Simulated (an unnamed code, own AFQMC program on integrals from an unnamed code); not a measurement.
# SiNH+ (doublet): quantum Monte Carlo beside coupled cluster, aug-cc-pVDZ

How near does AFQMC come to the top of the ladder for SiNH+ (doublet)?

Program: unnamed code, Gaussian basis, and an in-house AFQMC program on its integrals; all values are calculated. Level of theory: aug-cc-pVDZ, frozen cores. These are calculated values, not measurements.

Plan: PBE (unrestricted); r2SCAN (unrestricted); PBE0 (unrestricted); B3LYP (unrestricted); wB97M-V (unrestricted); B2PLYP (unrestricted); CCSD(T) on UHF; CCSDT(Q) on UHF; CCSD(T) on UHF; CCSD(T) on UHF; PBE (unrestricted); r2SCAN (unrestricted); PBE0 (unrestricted); B3LYP (unrestricted); wB97M-V (unrestricted); B2PLYP (unrestricted); Phaseless AFQMC, CISD trial on UHF.

## Step 1: The geometry

The geometry is a PBE0/def2-TZVP stationary point (not a proven minimum) of the parent state, kept for this charge and spin.

3 atoms, charge 1, spin multiplicity 2.

Atoms are counted from 1 here; the program's logs count them from 0.

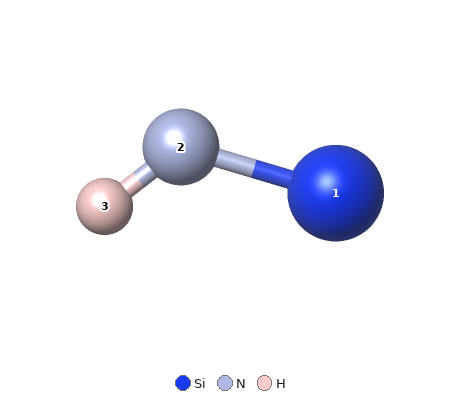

The structure; silicon blue, nitrogen light blue, hydrogen pink; atoms are numbered from 1 in the order of the file.

## Step 2: PBE (unrestricted)

File in.yaml:

```yaml
crystal:
  periodic: [false, false, false]
  atoms:
    - {symbol: Si, position_ang: [0.000000, 0.032951, 0.605869]}
    - {symbol: N, position_ang: [0.000000, -0.113788, -1.088955]}
    - {symbol: H, position_ang: [0.000000, 0.663088, -1.749585]}
basis:
  gaussian: {orbitals: aug-cc-pVDZ}
total_charge: 1
magnetization: {spin_polarized: true, initial_magnetization: 1}
hamiltonian: {xc: {name: PBE}}
output: {orbitals: {seedname: orbitals}}
```

The run is started by

```
dft run in.yaml --threads 1 --pin off --events-out ev --progress --plain --max-ram 5632MiB --backend cpu
```

Output:

```text
Functional definition: PBE
  name "PBE"
  cite "Perdew, Burke & Ernzerhof, Phys. Rev. Lett. 77, 3865 (1996) doi:10.1103/PhysRevLett.77.3865"
  parent pbe
  parameter kappa = 0.804
  parameter beta = 0.06672455060314922
  exchange = pbe_x(kappa = kappa, mu = beta*pi^2/3)
  correlation = pbe_c(beta = beta)
615 factors; their error is unknown
mean field evaluation 1: about -9327.7989 eV, gradient 8.6e1 eV
mean field evaluation 2: about -9138.8596 eV, gradient 1.3e2 eV
mean field evaluation 4: about -9347.0108 eV, gradient 5.5e1 eV
mean field evaluation 8: about -9367.1711 eV, gradient 4.7e-1 eV
mean field evaluation 16: about -9367.1344 eV, gradient 1.6e-3 eV
mean field evaluation 32: about -9367.0480 eV, gradient 4.3e-2 eV
mean field -9367.13435727 eV, -344.2358383579 hartree, gradient 7.9e-6 eV, S^2 0.768287; 4 other end points of the search recorded, 0 dependent functions left out
reference -9367.13439538 eV, -344.2358397586 hartree; 11, 10 occupied and 48, 49 virtual orbitals, 615 factors
Total energy: -9367.13439538 eV, -344.2358397586 hartree
```

Run time: 2.7 s. Hardware: 1 thread of AMD EPYC 7R13 (Zen 3), shared host; peak memory 1.6 GiB.

From the report: ⟨S²⟩ of the determinant 0.768 (pure doublet: 0.75).

## Step 3: r2SCAN (unrestricted)

Edit in.yaml of step 2 so:

```diff
@@ -10,3 +10,2 @@
 magnetization: {spin_polarized: true, initial_magnetization: 1}
-hamiltonian: {xc: {name: PBE}}
-output: {orbitals: {seedname: orbitals}}
+hamiltonian: {xc: {name: r2SCAN}}
```

Launched as before.

Output, cut to the lines that bear on the results:

```text
Functional definition: r2SCAN
  name "r2SCAN"
  cite "Furness, Kaplan, Ning, Perdew & Sun, J. Phys. Chem. Lett. 11, 8208 (2020) doi:10.1021/acs.jpclett.0c02405"
  cite "Furness, Kaplan, Ning, Perdew & Sun, J. Phys. Chem. Lett. 11, 9248 (2020) doi:10.1021/acs.jpclett.0c03077"
  parent r2scan
[...]
615 factors; their error is unknown
[...]
mean field -9371.20747581 eV, -344.3855227035 hartree, gradient 7.9e-6 eV, S^2 0.796343; 7 other end points of the search recorded, 0 dependent functions left out
reference -9371.20749188 eV, -344.3855232941 hartree; 11, 10 occupied and 48, 49 virtual orbitals, 615 factors
Total energy: -9371.20749188 eV, -344.3855232941 hartree
```

Wall time 12 s (1 thread of AMD EPYC 7R13 (Zen 3), shared host); peak memory 1.6 GiB.

From the report: ⟨S²⟩ of the determinant 0.796 (pure doublet: 0.75).

## Step 4: PBE0 (unrestricted)

Edit in.yaml of step 3 so:

```diff
@@ -10,2 +10,3 @@
 magnetization: {spin_polarized: true, initial_magnetization: 1}
-hamiltonian: {xc: {name: r2SCAN}}
+hamiltonian: {xc: {name: PBE0}}
+output: {orbitals: {seedname: orbitals}}
```

Launched as before.

Output:

```text
Functional definition: PBE0
  name "PBE0"
  cite "Adamo & Barone, J. Chem. Phys. 110, 6158 (1999) doi:10.1063/1.478522"
  cite "Perdew, Burke & Ernzerhof, Phys. Rev. Lett. 77, 3865 (1996) doi:10.1103/PhysRevLett.77.3865"
  parent pbe
  parameter a = 0.25
  parameter kappa = 0.804
  parameter beta = 0.06672455060314922
  exchange = (1 - a)*pbe_x(kappa = kappa, mu = beta*pi^2/3) + a*exact_x
  correlation = pbe_c(beta = beta)
630 factors; their error is unknown
mean field evaluation 1: about -9336.3372 eV, gradient 7.7e1 eV
mean field evaluation 2: about -9186.7028 eV, gradient 1.2e2 eV
mean field evaluation 4: about -9363.5048 eV, gradient 2.6e1 eV
mean field evaluation 8: about -9367.6606 eV, gradient 4.2e-1 eV
mean field evaluation 16: about -9367.7171 eV, gradient 2.0e-3 eV
mean field evaluation 32: about -9367.7650 eV, gradient 4.7e-2 eV
mean field -9367.76727408 eV, -344.2590976219 hartree, gradient 6.0e-6 eV, S^2 0.755248; 2 other end points of the search recorded, 0 dependent functions left out
reference -9367.76730320 eV, -344.2590986919 hartree; 11, 10 occupied and 48, 49 virtual orbitals, 630 factors
Total energy: -9367.76730320 eV, -344.2590986919 hartree
```

Wall time 4.3 s (1 thread of AMD EPYC 7R13 (Zen 3), shared host); peak memory 1.6 GiB.

From the report: ⟨S²⟩ of the determinant 0.755 (pure doublet: 0.75).

## Step 5: B3LYP (unrestricted)

Edit in.yaml of step 4 so:

```diff
@@ -10,3 +10,2 @@
 magnetization: {spin_polarized: true, initial_magnetization: 1}
-hamiltonian: {xc: {name: PBE0}}
-output: {orbitals: {seedname: orbitals}}
+hamiltonian: {xc: {name: B3LYP}}
```

Same command.

Output, cut to the lines that bear on the results:

```text
Functional definition: B3LYP
  name "B3LYP"
  cite "Stephens, Devlin, Chabalowski & Frisch, J. Phys. Chem. 98, 11623 (1994) doi:10.1021/j100096a001"
  cite "Becke, Phys. Rev. A 38, 3098 (1988) doi:10.1103/PhysRevA.38.3098"
  cite "Lee, Yang & Parr, Phys. Rev. B 37, 785 (1988) doi:10.1103/PhysRevB.37.785"
  cite "Vosko, Wilk & Nusair, Can. J. Phys. 58, 1200 (1980) doi:10.1139/p80-159"
[...]
623 factors; their error is unknown
[...]
mean field -9373.44708575 eV, -344.4678268508 hartree, gradient 4.4e-6 eV, S^2 0.754640; 2 other end points of the search recorded, 0 dependent functions left out
reference -9373.44729024 eV, -344.4678343656 hartree; 11, 10 occupied and 48, 49 virtual orbitals, 623 factors
Total energy: -9373.44729024 eV, -344.4678343656 hartree
```

Wall time 5.5 s (1 thread of AMD EPYC 7R13 (Zen 3), shared host); peak memory 1.6 GiB.

From the report: ⟨S²⟩ of the determinant 0.755 (pure doublet: 0.75).

## Step 6: wB97M-V (unrestricted)

Edit in.yaml of step 5 so:

```diff
@@ -10,2 +10,3 @@
 magnetization: {spin_polarized: true, initial_magnetization: 1}
-hamiltonian: {xc: {name: B3LYP}}
+hamiltonian: {xc: {name: wB97M-V}}
+output: {orbitals: {seedname: orbitals}}
```

Launched as before.

Output, cut to the lines that bear on the results:

```text
Functional definition: wB97M-V
  name "wB97M-V"
  cite "Mardirossian & Head-Gordon, J. Chem. Phys. 144, 214110 (2016) doi:10.1063/1.4952647"
  cite "Becke, J. Chem. Phys. 107, 8554 (1997) doi:10.1063/1.475007"
  cite "Vydrov & Van Voorhis, J. Chem. Phys. 133, 244103 (2010) doi:10.1063/1.3521275"
  # Of w^i u^j: cxij and so on, Table III.
[...]
  gx(w, u) = 1 - cx + cx01*u + cx10*w
  gss(w, u) = css00 + css04*u^4 + css10*w + css20*w^2 + css43*w^4*u^3
  gos(w, u) = cos00 + cos10*w + (cos20 + cos21*u)*w^2 + (cos60 + cos61*u)*w^6
[...]
      + integral(e_c_pw_mod_opposite_spin*gos(b97_w_opposite, b97_u_opposite)) + vv10(b, c)
615 factors; their error is unknown
249 factors; integrals over basis functions are off by at most 1.3e-5 eV
[...]
mean field -9372.15811727 eV, -344.4204581328 hartree, gradient 4.4e-6 eV, S^2 0.754351; 2 other end points of the search recorded, 0 dependent functions left out
reference -9372.15816164 eV, -344.4204597634 hartree; 11, 10 occupied and 48, 49 virtual orbitals, 615 factors
Total energy: -9372.15816164 eV, -344.4204597634 hartree
```

Run time: 15 s. Hardware: 1 thread of AMD EPYC 7R13 (Zen 3), shared host; peak memory 1.6 GiB.

From the report: ⟨S²⟩ of the determinant 0.754 (pure doublet: 0.75).

## Step 7: B2PLYP (unrestricted)

Edit in.yaml of step 6 so:

```diff
@@ -10,3 +10,3 @@
 magnetization: {spin_polarized: true, initial_magnetization: 1}
-hamiltonian: {xc: {name: wB97M-V}}
-output: {orbitals: {seedname: orbitals}}
+hamiltonian: {xc: {name: B2PLYP}}
+correlation: {electrons: outside_noble_gas}
```

Same command.

Output, cut to the lines that bear on the results:

```text
Functional definition: B2PLYP
  name "B2PLYP"
  cite "Grimme, J. Chem. Phys. 124, 034108 (2006) doi:10.1063/1.2148954"
  cite "Becke, Phys. Rev. A 38, 3098 (1988) doi:10.1103/PhysRevA.38.3098"
  cite "Lee, Yang & Parr, Phys. Rev. B 37, 785 (1988) doi:10.1103/PhysRevB.37.785"
[...]
593 factors; integrals over basis functions are off by at most 1.0e-3 eV
[...]
mean field -9366.45530969 eV, -344.2108838198 hartree, gradient 6.6e-7 eV, S^2 0.757006; 3 other end points of the search recorded, 0 dependent functions left out
6 core orbitals not correlated: weight in the atoms' cores, before any rotation towards them, 1.000 or more for the frozen orbitals, at most 0.000 for the correlated occupied ones
reference -9366.45543943 eV, -344.2108885876 hartree; 5, 4 occupied and 48, 49 virtual orbitals, 593 factors
second order -6.82471918 eV of doubles, -0.00000000 eV of singles
Total energy: -9368.29811361 eV, -344.2786056147 hartree
```

It took 5.5 s on 1 thread of AMD EPYC 7R13 (Zen 3), shared host; peak memory 1.6 GiB.

From the report: ⟨S²⟩ of the determinant 0.757 (pure doublet: 0.75).

## Step 8: CCSD(T) on UHF

Edit in.yaml of step 7 so:

```diff
@@ -10,3 +10,2 @@
 magnetization: {spin_polarized: true, initial_magnetization: 1}
-hamiltonian: {xc: {name: B2PLYP}}
-correlation: {electrons: outside_noble_gas}
+correlation: {method: ccsd_t, electrons: outside_noble_gas, hamiltonian_folder: ham}
```

The run is started by

```
dft run in.yaml --threads 1 --pin off --events-out ev --progress --plain --max-ram 16896MiB --backend cuda --devices 0, --max-vram 18GiB
```

Output, cut to the lines that bear on the results:

```text
Functional definition: HF
  name "HF"
  cite "Fock, Z. Phys. 61, 126 (1930) doi:10.1007/BF01340294"
  parent pbe
[...]
593 factors; integrals over basis functions are off by at most 1.0e-3 eV
[...]
mean field -9350.51169409 eV, -343.6249667535 hartree, gradient 1.2e-6 eV, S^2 0.763744; 15 other end points of the search recorded, 0 dependent functions left out
determinant -9350.51169409 eV, -343.6249667535 hartree, with singles and doubles -9356.70214103 eV, -343.8524614825 hartree
determinant -9350.31954125 eV, -343.6179052667 hartree, with singles and doubles -9356.61096931 eV, -343.8491109836 hartree
determinant -9347.45817042 eV, -343.5127518281 hartree, with singles and doubles -9352.85922709 eV, -343.7112369998 hartree
determinant -9350.51169409 eV, -343.6249667535 hartree, with singles and doubles -9356.69484093 eV, -343.8521932085 hartree
determinant -9350.31954125 eV, -343.6179052667 hartree, with singles and doubles -9356.62374245 eV, -343.8495803876 hartree
6 core orbitals not correlated: weight in the atoms' cores, before any rotation towards them, 1.000 or more for the frozen orbitals, at most 0.000 for the correlated occupied ones
reference -9350.51169409 eV, -343.6249667535 hartree; 5, 4 occupied and 48, 49 virtual orbitals, 593 factors
second order -5.37699403 eV of doubles, -0.00000000 eV of singles
cycle   1  -6.18314732 eV  change   -4.9e-7 eV  update   4.3e-6
perturbative correction -0.20955439 eV, -0.0077009818 hartree
Total energy: -9356.90439580 eV, -343.8598942081 hartree
```

Wall time 50 s (1 × NVIDIA H100 80GB HBM3 with 1 thread of AMD EPYC 7R13 (Zen 3), shared host); peak host memory 1.6 GiB.

From the report: ⟨S²⟩ of the determinant 0.764 (pure doublet: 0.75); correlation -6.3927 eV; T1 0.023; largest double amplitude 0.08.

This run also writes the integrals to the folder ham.

## Step 9: CCSDT(Q) on UHF

Edit in.yaml of step 8 so:

```diff
@@ -10,2 +10,2 @@
 magnetization: {spin_polarized: true, initial_magnetization: 1}
-correlation: {method: ccsd_t, electrons: outside_noble_gas, hamiltonian_folder: ham}
+correlation: {method: ccsdt_q, electrons: outside_noble_gas}
```

Launched as before.

Output, cut to the lines that bear on the results:

```text
Functional definition: HF
  name "HF"
  cite "Fock, Z. Phys. 61, 126 (1930) doi:10.1007/BF01340294"
  parent pbe
[...]
1020 factors; integrals over basis functions are off by at most 1.5e-7 eV
[...]
mean field -9350.51171555 eV, -343.6249675421 hartree, gradient 1.2e-6 eV, S^2 0.763744; 15 other end points of the search recorded, 0 dependent functions left out
determinant -9350.51171555 eV, -343.6249675421 hartree, with singles and doubles -9356.70216744 eV, -343.8524624528 hartree
determinant -9350.31956211 eV, -343.6179060335 hartree, with singles and doubles -9356.61099409 eV, -343.8491118942 hartree
determinant -9347.45819149 eV, -343.5127526027 hartree, with singles and doubles -9352.85925122 eV, -343.7112378868 hartree
determinant -9350.51171555 eV, -343.6249675421 hartree, with singles and doubles -9356.69486393 eV, -343.8521940539 hartree
determinant -9350.31956211 eV, -343.6179060335 hartree, with singles and doubles -9356.62376387 eV, -343.8495811749 hartree
6 core orbitals not correlated: weight in the atoms' cores, before any rotation towards them, 1.000 or more for the frozen orbitals, at most 0.000 for the correlated occupied ones
reference -9350.51171555 eV, -343.6249675421 hartree; 5, 4 occupied and 48, 49 virtual orbitals, 1020 factors
second order -5.37700229 eV of doubles, -0.00000000 eV of singles
cycle   1  -5.86085486 eV  change   -4.8e-1 eV  update   9.2e-2
[...]
cycle  23  -6.42379497 eV  change   -5.8e-7 eV  update   8.0e-7
perturbative correction -0.01773128 eV, -0.0006516127 hartree
Total energy: -9356.95324181 eV, -343.8616892658 hartree
```

Wall time 62 s (1 × NVIDIA H100 80GB HBM3 with 1 thread of AMD EPYC 7R13 (Zen 3), shared host); peak host memory 1.6 GiB.

From the report: ⟨S²⟩ of the determinant 0.764 (pure doublet: 0.75); correlation -6.4415 eV; T1 0.025; largest double amplitude 0.08.

## Step 10: CCSD(T) on UHF

Edit in.yaml of step 9 so:

```diff
@@ -7,5 +7,5 @@
 basis:
-  gaussian: {orbitals: aug-cc-pVDZ}
+  gaussian: {orbitals: "def2-TZVPPD.json"}
 total_charge: 1
 magnetization: {spin_polarized: true, initial_magnetization: 1}
-correlation: {method: ccsdt_q, electrons: outside_noble_gas}
+correlation: {method: ccsd_t, electrons: outside_noble_gas}
```

The command is unchanged.

Output, cut to the lines that bear on the results:

```text
Functional definition: HF
  name "HF"
  cite "Fock, Z. Phys. 61, 126 (1930) doi:10.1007/BF01340294"
  parent pbe
[...]
608 factors; integrals over basis functions are off by at most 1.3e-3 eV
[...]
mean field -9351.18609021 eV, -343.6497503537 hartree, gradient 2.3e-6 eV, S^2 0.763700; 15 other end points of the search recorded, 0 dependent functions left out
determinant -9351.18609021 eV, -343.6497503537 hartree, with singles and doubles -9358.43315866 eV, -343.9160752069 hartree
determinant -9351.01482521 eV, -343.6434564808 hartree, with singles and doubles -9358.31642093 eV, -343.9117851747 hartree
determinant -9348.14163419 eV, -343.5378686583 hartree, with singles and doubles -9354.52136061 eV, -343.7723192801 hartree
determinant -9351.18609021 eV, -343.6497503537 hartree, with singles and doubles -9358.34440497 eV, -343.9128135689 hartree
determinant -9351.01482521 eV, -343.6434564808 hartree, with singles and doubles -9358.25901652 eV, -343.9096756014 hartree
6 core orbitals not correlated: weight in the atoms' cores, before any rotation towards them, 1.000 or more for the frozen orbitals, at most 0.000 for the correlated occupied ones
reference -9351.18609021 eV, -343.6497503537 hartree; 5, 4 occupied and 91, 92 virtual orbitals, 608 factors
second order -6.42924943 eV of doubles, -0.00000000 eV of singles
cycle   1  -7.15831754 eV  change   -2.8e-6 eV  update   3.5e-6
perturbative correction -0.28921764 eV, -0.0106285522 hartree
Total energy: -9358.63362539 eV, -343.9234422235 hartree
```

It took 40 s on 1 × NVIDIA H100 80GB HBM3 with 1 thread of AMD EPYC 7R13 (Zen 3), shared host; peak host memory 1.6 GiB.

From the report: ⟨S²⟩ of the determinant 0.764 (pure doublet: 0.75); correlation -7.4475 eV; T1 0.022; largest double amplitude 0.07.

## Step 11: CCSD(T) on UHF

Edit in.yaml of step 10 so:

```diff
@@ -7,3 +7,3 @@
 basis:
-  gaussian: {orbitals: "def2-TZVPPD.json"}
+  gaussian: {orbitals: "def2-QZVPPD.json"}
 total_charge: 1
```

Launched as before.

Output, cut to the lines that bear on the results:

```text
Functional definition: HF
  name "HF"
  cite "Fock, Z. Phys. 61, 126 (1930) doi:10.1007/BF01340294"
  parent pbe
[...]
1016 factors; integrals over basis functions are off by at most 1.1e-3 eV
[...]
mean field -9351.47248918 eV, -343.6602753218 hartree, gradient 2.0e-6 eV, S^2 0.763829; 15 other end points of the search recorded, 0 dependent functions left out
determinant -9351.47248918 eV, -343.6602753218 hartree, with singles and doubles -9359.18102467 eV, -343.9435587759 hartree
determinant -9351.30498844 eV, -343.6541197831 hartree, with singles and doubles -9359.06174044 eV, -343.9391751612 hartree
determinant -9348.43684840 eV, -343.5487175807 hartree, with singles and doubles -9355.25001260 eV, -343.7990967470 hartree
determinant -9351.47248918 eV, -343.6602753218 hartree, with singles and doubles -9359.00439726 eV, -343.9370678384 hartree
determinant -9351.30498844 eV, -343.6541197831 hartree, with singles and doubles -9358.91699375 eV, -343.9338558187 hartree
6 core orbitals not correlated: weight in the atoms' cores, before any rotation towards them, 1.000 or more for the frozen orbitals, at most 0.000 for the correlated occupied ones
reference -9351.47248918 eV, -343.6602753218 hartree; 5, 4 occupied and 161, 162 virtual orbitals, 1016 factors
second order -6.89474274 eV of doubles, -0.00000000 eV of singles
cycle   1  -7.53191091 eV  change   -2.8e-6 eV  update   3.7e-6
perturbative correction -0.31763305 eV, -0.0116727994 hartree
Total energy: -9359.32203315 eV, -343.9487407418 hartree
```

It took 34 s on 1 × NVIDIA H100 80GB HBM3 with 1 thread of AMD EPYC 7R13 (Zen 3), shared host; peak host memory 1.6 GiB.

From the report: ⟨S²⟩ of the determinant 0.764 (pure doublet: 0.75); correlation -7.8495 eV; T1 0.021; largest double amplitude 0.07.

## Step 12: PBE (unrestricted)

Edit in.yaml of step 11 so:

```diff
@@ -7,5 +7,6 @@
 basis:
-  gaussian: {orbitals: "def2-QZVPPD.json"}
+  gaussian: {orbitals: def2-TZVPD}
 total_charge: 1
 magnetization: {spin_polarized: true, initial_magnetization: 1}
-correlation: {method: ccsd_t, electrons: outside_noble_gas}
+hamiltonian: {xc: {name: PBE}}
+output: {orbitals: {seedname: orbitals}}
```

The run is started by

```
dft run in.yaml --threads 1 --pin off --events-out ev --progress --plain --max-ram 5632MiB --backend cpu
```

Output:

```text
Functional definition: PBE
  name "PBE"
  cite "Perdew, Burke & Ernzerhof, Phys. Rev. Lett. 77, 3865 (1996) doi:10.1103/PhysRevLett.77.3865"
  parent pbe
  parameter kappa = 0.804
  parameter beta = 0.06672455060314922
  exchange = pbe_x(kappa = kappa, mu = beta*pi^2/3)
  correlation = pbe_c(beta = beta)
505 factors; their error is unknown
mean field evaluation 1: about -9329.1034 eV, gradient 9.1e1 eV
mean field evaluation 2: about -9131.4470 eV, gradient 1.4e2 eV
mean field evaluation 4: about -9353.3213 eV, gradient 4.9e1 eV
mean field evaluation 8: about -9367.8395 eV, gradient 4.0e-1 eV
mean field evaluation 16: about -9367.8352 eV, gradient 3.1e-3 eV
mean field evaluation 32: about -9367.7606 eV, gradient 1.6e-2 eV
mean field -9367.83516382 eV, -344.2615925236 hartree, gradient 3.4e-6 eV, S^2 0.768177; 4 other end points of the search recorded, 0 dependent functions left out
reference -9367.83519375 eV, -344.2615936237 hartree; 11, 10 occupied and 78, 79 virtual orbitals, 505 factors
Total energy: -9367.83519375 eV, -344.2615936237 hartree
```

Wall time 3.8 s (1 thread of AMD EPYC 7R13 (Zen 3), shared host); peak memory 1.6 GiB.

From the report: ⟨S²⟩ of the determinant 0.768 (pure doublet: 0.75).

## Step 13: r2SCAN (unrestricted)

Edit in.yaml of step 12 so:

```diff
@@ -10,3 +10,2 @@
 magnetization: {spin_polarized: true, initial_magnetization: 1}
-hamiltonian: {xc: {name: PBE}}
-output: {orbitals: {seedname: orbitals}}
+hamiltonian: {xc: {name: r2SCAN}}
```

The command is unchanged.

Output, cut to the lines that bear on the results:

```text
Functional definition: r2SCAN
  name "r2SCAN"
  cite "Furness, Kaplan, Ning, Perdew & Sun, J. Phys. Chem. Lett. 11, 8208 (2020) doi:10.1021/acs.jpclett.0c02405"
  cite "Furness, Kaplan, Ning, Perdew & Sun, J. Phys. Chem. Lett. 11, 9248 (2020) doi:10.1021/acs.jpclett.0c03077"
  parent r2scan
[...]
505 factors; their error is unknown
[...]
mean field -9371.89144757 eV, -344.4106582019 hartree, gradient 8.4e-6 eV, S^2 0.796165; 7 other end points of the search recorded, 0 dependent functions left out
reference -9371.89145749 eV, -344.4106585665 hartree; 11, 10 occupied and 78, 79 virtual orbitals, 505 factors
Total energy: -9371.89145749 eV, -344.4106585665 hartree
```

It took 18 s on 1 thread of AMD EPYC 7R13 (Zen 3), shared host; peak memory 1.6 GiB.

From the report: ⟨S²⟩ of the determinant 0.796 (pure doublet: 0.75).

[end of part 1 of 2]
